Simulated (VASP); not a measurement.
# GeI2: band edges, masses and strain, part 3 of 10

Aim: the gap of GeI2, the masses at its band edges and their response to strain. The start is a cell from a database of measured crystal structures.

VASP 6.6.1, plane waves and PAW; the level of theory is named at each step.

So far, least gap on mesh and path (eV): step 3 (bands on a dense mesh) 1.80.

The database entry behind the starting cell has ideal inner coordinates that were not refined, so it need not match the best structure at ambient conditions.

### 5. Bands with spin-orbit coupling

This step: PBEsol, spin-orbit coupling; plane waves and PAW (Ge_d, I) (VASP 6.6.1).

Spin-orbit coupling can split and shift the band edges, more so for heavy elements, so the bands are solved again with spinors.

Input file INCAR:

```
SYSTEM = GeI2
PREC = Accurate
ENCUT = 410
EDIFF = 1E-06
NELM = 100
ISMEAR = 0
SIGMA = 0.02
LREAL = .FALSE.
ALGO = Normal
GGA = PS
LNONCOLLINEAR = .TRUE.
MAGMOM = 0 0 0 0 0 0 0 0 0
NBANDS = 40
GGA_COMPAT = .FALSE.
LASPH = .TRUE.
LSORBIT = .TRUE.
LORBIT = 11
LWAVE = .FALSE.
LCHARG = .FALSE.
KPAR = 4
ISIF = 2
```

Input file POSCAR:

```
GeI2
1.0
    4.1300000360      0.0000000000      0.0000000000
   -2.0650000180      3.5766849490      0.0000000000
    0.0000000000      0.0000000000      6.7900000000
Ge I
1 2
Direct
    0.0000000000      0.0000000000      0.0000000000
    0.3333333330      0.6666666670      0.2583347488
    0.6666666670      0.3333333330      0.7416652512
```

Input file KPOINTS:

```
Automatic mesh
0
Gamma
8 8 4
0 0 0
```

Input file KPOINTS_OPT:

```
Line mode
16
Line-mode
Reciprocal
  0.00000000   0.00000000   0.00000000 GAMMA
  0.50000000   0.00000000   0.00000000 M

  0.50000000   0.00000000   0.00000000 M
  0.33333333   0.33333333   0.00000000 K

  0.33333333   0.33333333   0.00000000 K
  0.00000000   0.00000000   0.00000000 GAMMA

  0.00000000   0.00000000   0.00000000 GAMMA
  0.00000000   0.00000000   0.50000000 A

  0.00000000   0.00000000   0.50000000 A
  0.50000000   0.00000000   0.50000000 L

  0.50000000   0.00000000   0.50000000 L
  0.33333333   0.33333333   0.50000000 H

  0.33333333   0.33333333   0.50000000 H
  0.00000000   0.00000000   0.50000000 A

  0.50000000   0.00000000   0.50000000 L
  0.50000000   0.00000000   0.00000000 M

  0.33333333   0.33333333   0.00000000 K
  0.33333333   0.33333333   0.50000000 H
```

The projector-augmented-wave data sets are Ge_d and I (PBE family, release 64).

On the command line:

```
mpirun -np 4 vasp_ncl
```

What it wrote:

```text
[... set-up lines as in an earlier step ...]
 entering main loop
       N       E                     dE             d eps       ncg     rms          rms(c)
DAV:   1     0.230065908864E+03    0.23007E+03   -0.10755E+04  3752   0.186E+03
DAV:   2     0.288301061209E+02   -0.20124E+03   -0.19072E+03  2968   0.574E+02
DAV:   3    -0.755655090851E+01   -0.36387E+02   -0.35801E+02  3320   0.142E+02
DAV:   4    -0.966576094663E+01   -0.21092E+01   -0.21053E+01  3360   0.430E+01
DAV:   5    -0.973868394372E+01   -0.72923E-01   -0.72917E-01  3680   0.768E+00    0.694E+00
DAV:   6    -0.970585515828E+01    0.32829E-01   -0.65490E-02  3936   0.251E+00    0.438E+00
DAV:   7    -0.970447360638E+01    0.13816E-02   -0.27438E-02  3592   0.889E-01    0.242E+00
DAV:   8    -0.970530622742E+01   -0.83262E-03   -0.37905E-03  3328   0.386E-01    0.235E-01
DAV:   9    -0.970505900092E+01    0.24723E-03   -0.71902E-04  3368   0.254E-01    0.126E-01
DAV:  10    -0.970507880834E+01   -0.19807E-04   -0.19696E-04  3312   0.775E-02    0.533E-02
DAV:  11    -0.970508574519E+01   -0.69368E-05   -0.13629E-05  3496   0.291E-02    0.171E-02
DAV:  12    -0.970508649292E+01   -0.74773E-06   -0.13269E-06  2824   0.103E-02
   1 F= -.97050865E+01 E0= -.97050865E+01  d E =-.730333E-21  mag=    -0.0000    -0.0000    -0.0000
 Start KPOINTS_OPT (optional k-point list driver)
k-point batch [1-35\144]
       N       E                     dE             ncg
DAV:   1     0.468211815599E+03   -0.19141E+05     3712
DAV:   2    -0.668642615020E+04   -0.71546E+04     3016
DAV:   3    -0.793955634246E+04   -0.12531E+04     3376
DAV:   4    -0.801021739254E+04   -0.70661E+02     3352
DAV:   5    -0.801267920501E+04   -0.24618E+01     3680
DAV:   6    -0.801275494371E+04   -0.75739E-01     3856
DAV:   7    -0.801275657834E+04   -0.16346E-02     3880
DAV:   8    -0.801275663814E+04   -0.59798E-04     3768
DAV:   9    -0.801275664068E+04   -0.25376E-05     2392
DAV:  10    -0.801275664085E+04   -0.17190E-06     2176
[...]
k-point batch [141-144\144]
       N       E                     dE             ncg
DAV:   1     0.217923828469E+05   -0.31467E+04      448
DAV:   2     0.209940030327E+05   -0.79838E+03      328
DAV:   3     0.208467164630E+05   -0.14729E+03      368
DAV:   4     0.208376487625E+05   -0.90677E+01      384
DAV:   5     0.208373384681E+05   -0.31029E+00      416
DAV:   6     0.208373273591E+05   -0.11109E-01      432
DAV:   7     0.208373269419E+05   -0.41718E-03      424
DAV:   8     0.208373269316E+05   -0.10280E-04      408
DAV:   9     0.208373269311E+05   -0.47788E-06      264
```

Wall time 2.6 min (4 MPI ranks of Intel Xeon 6975P-C (Granite Rapids), shared host); peak memory 2 GiB; 10 min of CPU time.

Parts of OUTCAR (step 5):

```text
   k-points           NKPTS =     35   k-points in BZ     NKDIM =     35   number of bands    NBANDS=     40

   NELECT =      28.0000    total number of electrons

 E-fermi :   4.0709

 k-point     1 :       0.0000    0.0000    0.0000
  band No.  band energies     occupation
    ...
     24       2.8008      1.00000
     25       2.8229      1.00000
     26       2.8229      1.00000
     27       2.9430      1.00000
     28       2.9430      1.00000
     29       5.8535      0.00000
     30       5.8535      0.00000
     31       6.3426      0.00000
     32       6.3426      0.00000
     33       6.5715      0.00000
    ...

  Total        0.6041355      0.6041355      0.3229526      0.0000000      0.0000000      0.0000000
  in kB        9.6503801      9.6503801      5.1588018      0.0000000      0.0000000      0.0000000
  external PRESSURE =       8.1531873 kB  Pullay stress =       0.0000000 kB

 POSITION                                       TOTAL-FORCE (eV/Angst)
 -----------------------------------------------------------------------------------
      0.00000      0.00000      0.00000        -0.000000      0.000000      0.000000
     -0.00000      2.38446      1.75409         0.000000     -0.000000      0.018830
      2.06500      1.19223      5.03591        -0.000000      0.000000     -0.018830
 -----------------------------------------------------------------------------------
    total drift:                               -0.000000     -0.000000     -0.000000

  FREE ENERGIE OF THE ION-ELECTRON SYSTEM (eV)
  ---------------------------------------------------
  free  energy   TOTEN  =        -9.7050864929 eV

  energy  without entropy=       -9.7050864929  energy(sigma->0) =       -9.70508649

 Spin-Orbit-Coupling matrix elements
 Ion:    1  E_soc:     -0.0149781
 Ion:    2  E_soc:     -0.2768695
 Ion:    3  E_soc:     -0.2768695

 magnetization (x)
# of ion       s       p       d       tot
------------------------------------------
    1        0.000  -0.000   0.000   0.000
    2       -0.000  -0.000  -0.000  -0.000
    3       -0.000  -0.000  -0.000  -0.000
--------------------------------------------------
tot         -0.000  -0.000  -0.000  -0.000

 magnetization (y)
# of ion       s       p       d       tot
------------------------------------------
    1        0.000   0.000  -0.000  -0.000
    2        0.000   0.000   0.000   0.000
    3        0.000   0.000  -0.000   0.000
--------------------------------------------------
tot          0.000   0.000   0.000   0.000

 magnetization (z)
# of ion       s       p       d       tot
------------------------------------------
    1       -0.000  -0.000  -0.000  -0.000
    2        0.000   0.000   0.000   0.000
    3        0.000   0.000   0.000   0.000
--------------------------------------------------
tot         -0.000  -0.000  -0.000  -0.000

[... 7 parts as in an earlier step ...]

[... 9 further parts left out ...]
```

LASPH is switched on together with spin-orbit coupling, so the change from the scalar run holds both.

This step gave:

```
electronic cycles                 : 12
bands                             : 40
free energy (TOTEN)               : -9.705 eV
Fermi energy                      : 4.071 eV
pressure                          : 0.8153 GPa
least gap on mesh and path        : 1.655 eV
least direct gap on mesh and path : 1.655 eV
valence top at k                  : 0, 0, 0.5
```

The spin moment in the PAW sphere vanishes on all atoms.

On-site spin-orbit energy by atom:

```csv
atom,on-site spin-orbit energy (eV)
Ge1,-0.015
I2,-0.277
I3,-0.277
```

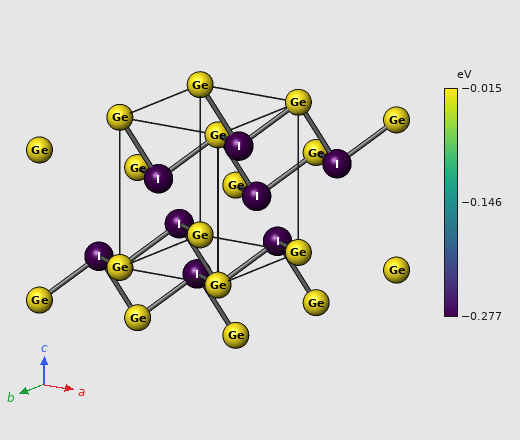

Atoms coloured by on-site spin-orbit energy. Bonds to atoms that aren't drawn are left out. 2×2×1 cells are drawn. Some periodic images of atoms are drawn too.

Electronic bands along the path, in eV, zero at the valence-band top; v1 is the highest filled band, c1 the lowest empty one:

```csv
point,v4,v3,v2,v1,c1,c2,c3,c4
Γ,-1.12,-1.12,-1.00,-1.00,1.91,1.91,2.40,2.40
M,-1.43,-1.43,-0.74,-0.74,2.14,2.14,2.92,2.92
K,-2.49,-2.49,-1.18,-1.18,3.83,3.83,3.84,3.84
Γ,-1.12,-1.12,-1.00,-1.00,1.91,1.91,2.40,2.40
A,-0.83,-0.83,0.00,0.00,1.66,1.66,2.16,2.16
L,-1.63,-1.63,-1.29,-1.29,2.50,2.50,2.85,2.85
H,-1.47,-1.47,-0.38,-0.38,2.54,2.54,2.57,2.57
A,-0.83,-0.83,0.00,0.00,1.66,1.66,2.16,2.16
jump to L,-1.63,-1.63,-1.29,-1.29,2.50,2.50,2.85,2.85
M,-1.43,-1.43,-0.74,-0.74,2.14,2.14,2.92,2.92
jump to K,-2.49,-2.49,-1.18,-1.18,3.83,3.83,3.84,3.84
H,-1.47,-1.47,-0.38,-0.38,2.54,2.54,2.57,2.57
```

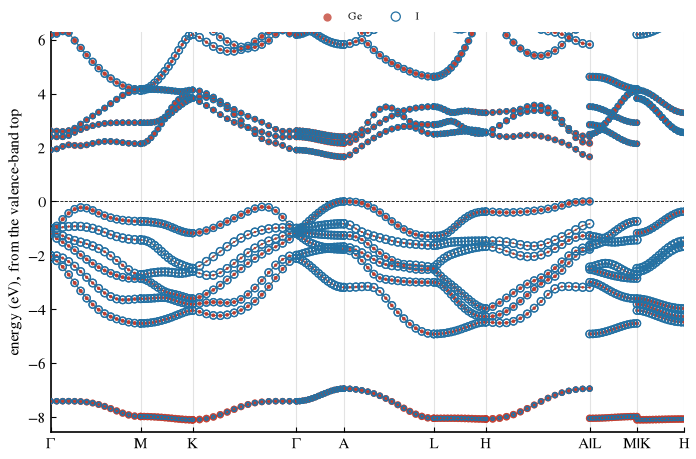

Electronic bands along the path; dots are coloured as in the legend, and their area grows with the weight.

### 6. Effective masses with spin-orbit coupling

The masses are taken again with the coupling, at the edges of the step before.

INCAR, as its differences from that of step 5:

```diff
@@ -3,3 +3,3 @@
 ENCUT = 410
-EDIFF = 1E-06
+EDIFF = 1E-08
 NELM = 100
@@ -20,2 +20 @@
 KPAR = 4
-ISIF = 2
```

POSCAR is that of step 5.

KPOINTS is that of step 5.

Input file KPOINTS_OPT:

```
points round the band edges
26
Reciprocal
  0.0000000000   0.0000000000   0.5000000000 1
  0.0000000000   0.0000000000   0.5000000000 1
 -0.0052584794   0.0026292397   0.5000000000 1
  0.0052584794  -0.0026292397   0.5000000000 1
  0.0000000000  -0.0045539767   0.5000000000 1
  0.0000000000   0.0045539767   0.5000000000 1
  0.0000000000   0.0000000000   0.4913547035 1
  0.0000000000   0.0000000000   0.5086452965 1
 -0.0197192976   0.0098596488   0.5000000000 1
  0.0197192976  -0.0098596488   0.5000000000 1
  0.0000000000  -0.0170774127   0.5000000000 1
  0.0000000000   0.0170774127   0.5000000000 1
  0.0000000000   0.0000000000   0.4675801381 1
  0.0000000000   0.0000000000   0.5324198619 1
 -0.0052584794   0.0026292397   0.5000000000 1
  0.0052584794  -0.0026292397   0.5000000000 1
  0.0000000000  -0.0045539767   0.5000000000 1
  0.0000000000   0.0045539767   0.5000000000 1
  0.0000000000   0.0000000000   0.4913547035 1
  0.0000000000   0.0000000000   0.5086452965 1
 -0.0197192976   0.0098596488   0.5000000000 1
  0.0197192976  -0.0098596488   0.5000000000 1
  0.0000000000  -0.0170774127   0.5000000000 1
  0.0000000000   0.0170774127   0.5000000000 1
  0.0000000000   0.0000000000   0.4675801381 1
  0.0000000000   0.0000000000   0.5324198619 1
```

On the command line:

```
mpirun -np 4 vasp_ncl
```

What it wrote:

```text
[... set-up lines as in an earlier step ...]
 entering main loop
       N       E                     dE             d eps       ncg     rms          rms(c)
[... 11 cycles as in an earlier step ...]
DAV:  12    -0.970508649878E+01   -0.75359E-06   -0.13856E-06  3368   0.103E-02    0.633E-03
DAV:  13    -0.970508807171E+01   -0.15729E-05   -0.10694E-06  3328   0.683E-03    0.157E-03
DAV:  14    -0.970508811764E+01   -0.45933E-07   -0.28534E-08  3488   0.158E-03    0.101E-03
DAV:  15    -0.970508809931E+01    0.18332E-07   -0.16953E-08  2680   0.641E-04    0.325E-04
DAV:  16    -0.970508808908E+01    0.10230E-07   -0.64238E-09  2624   0.453E-04    0.143E-04
DAV:  17    -0.970508808593E+01    0.31482E-08   -0.46857E-10  2072   0.164E-04
   1 F= -.97050881E+01 E0= -.97050881E+01  d E =-.750310E-21  mag=    -0.0000    -0.0000     0.0000
 Start KPOINTS_OPT (optional k-point list driver)
k-point batch [1-26\26]
       N       E                     dE             ncg
DAV:   1     0.799715740024E+03   -0.32372E+04     2728
DAV:   2    -0.453205811022E+04   -0.53318E+04     2328
DAV:   3    -0.549147552540E+04   -0.95942E+03     2512
DAV:   4    -0.554552223100E+04   -0.54047E+02     2464
DAV:   5    -0.554730151367E+04   -0.17793E+01     2688
DAV:   6    -0.554735843023E+04   -0.56917E-01     2920
DAV:   7    -0.554735984618E+04   -0.14159E-02     2656
DAV:   8    -0.554735991051E+04   -0.64333E-04     2952
DAV:   9    -0.554735991297E+04   -0.24574E-05     2624
DAV:  10    -0.554735991313E+04   -0.16256E-06     2128
DAV:  11    -0.554735991314E+04   -0.86930E-08     1560
```

Run time: 95 s. Hardware: 4 MPI ranks; peak memory 2 GiB.

From OUTCAR (step 6):

```text
   NELECT =      28.0000    total number of electrons

 E-fermi :   4.0712

 k-point     1 :       0.0000    0.0000    0.0000
  band No.  band energies     occupation
    ...
     24       2.8010      1.00000
     25       2.8232      1.00000
     26       2.8232      1.00000
     27       2.9432      1.00000
     28       2.9432      1.00000
     29       5.8539      0.00000
     30       5.8539      0.00000
     31       6.3429      0.00000
     32       6.3429      0.00000
     33       6.5719      0.00000
    ...

  Total        0.6101296      0.6101296      0.3293958      0.0000000     -0.0000000      0.0000000
  in kB        9.7461290      9.7461290      5.2617245      0.0000000     -0.0000000      0.0000000
  external PRESSURE =       8.2513275 kB  Pullay stress =       0.0000000 kB

 POSITION                                       TOTAL-FORCE (eV/Angst)
 -----------------------------------------------------------------------------------
      0.00000      0.00000      0.00000        -0.000000      0.000000      0.000000
     -0.00000      2.38446      1.75409         0.000000     -0.000000      0.018798
      2.06500      1.19223      5.03591        -0.000000      0.000000     -0.018798
 -----------------------------------------------------------------------------------
    total drift:                               -0.000000     -0.000000      0.000000

  FREE ENERGIE OF THE ION-ELECTRON SYSTEM (eV)
  ---------------------------------------------------
  free  energy   TOTEN  =        -9.7050880859 eV

  energy  without entropy=       -9.7050880859  energy(sigma->0) =       -9.70508809

 Spin-Orbit-Coupling matrix elements
 Ion:    1  E_soc:     -0.0149781
 Ion:    2  E_soc:     -0.2768618
 Ion:    3  E_soc:     -0.2768618

 magnetization (x)
# of ion       s       p       d       tot
------------------------------------------
    1       -0.000   0.000   0.000   0.000
    2        0.000   0.000  -0.000   0.000
    3        0.000   0.000  -0.000   0.000
--------------------------------------------------
tot          0.000   0.000  -0.000   0.000

 magnetization (y)
# of ion       s       p       d       tot
------------------------------------------
    1        0.000   0.000   0.000   0.000
    2        0.000  -0.000  -0.000  -0.000
    3        0.000   0.000  -0.000   0.000
--------------------------------------------------
tot          0.000   0.000  -0.000   0.000

[... 10 parts as in an earlier step ...]

[... 8 further parts left out ...]
```

This step gave:

| Property | Result |
| --- | --- |
| electronic cycles | 17 |
| pressure | 0.8251 GPa |

The spin moment in the PAW sphere vanishes on all atoms.

On-site spin-orbit energy by atom:

```csv
atom,on-site spin-orbit energy (eV)
Ge1,-0.015
I2,-0.277
I3,-0.277
```

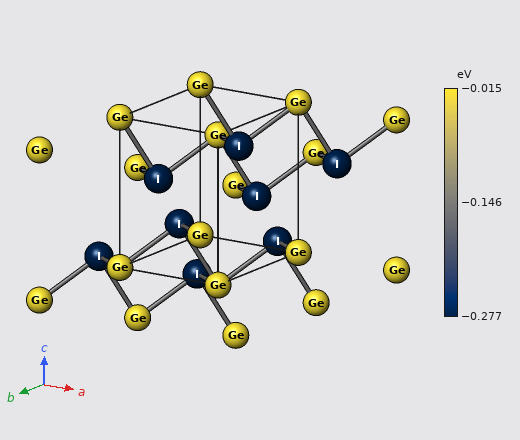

Atoms coloured by on-site spin-orbit energy. Bonds to atoms that aren't drawn are left out. 2×2×1 cells are drawn. Some periodic images of atoms are drawn too.

Central differences; holes have negative curvature. Effective masses along the Cartesian axes:

```csv
edge,band from the gap,direction,step (Å⁻¹),mass (electron masses)
VBM,-1,x,0.008,-3.121
VBM,-2,x,0.008,-3.121
VBM,-1,y,0.008,-3.121
VBM,-2,y,0.008,-3.121
VBM,-1,z,0.008,-0.485
VBM,-2,z,0.008,-0.485
VBM,-1,x,0.03,-3.118
VBM,-2,x,0.03,-3.118
VBM,-1,y,0.03,-3.117
VBM,-2,y,0.03,-3.117
VBM,-1,z,0.03,-0.4861
VBM,-2,z,0.03,-0.4861
CBM,1,x,0.008,0.1739
CBM,2,x,0.008,0.1739
CBM,1,y,0.008,0.1739
CBM,2,y,0.008,0.1739
CBM,1,z,0.008,1.121
CBM,2,z,0.008,1.121
CBM,1,x,0.03,0.1768
CBM,2,x,0.03,0.1768
CBM,1,y,0.03,0.1768
CBM,2,y,0.03,0.1768
CBM,1,z,0.03,1.127
CBM,2,z,0.03,1.127
```

(Part 3 of 10 ends here.)

[Lines on the potential files, build, host, timing and source positions are cut from VASP's logs without a mark.]

[Logs are printed without paths, hosts, clocks, repeated set-up lines and the standing remarks that a program may print on its own settings, such as how far it seeks lower states.]

[Hosts, paths, dates, database ids (printed as entryN), source tags and the programs' standing remarks are cut or masked in the printed files.]

[In band tables of VASP the shares of atoms and orbitals are scaled to a sum of 1 inside the atoms' spheres.]
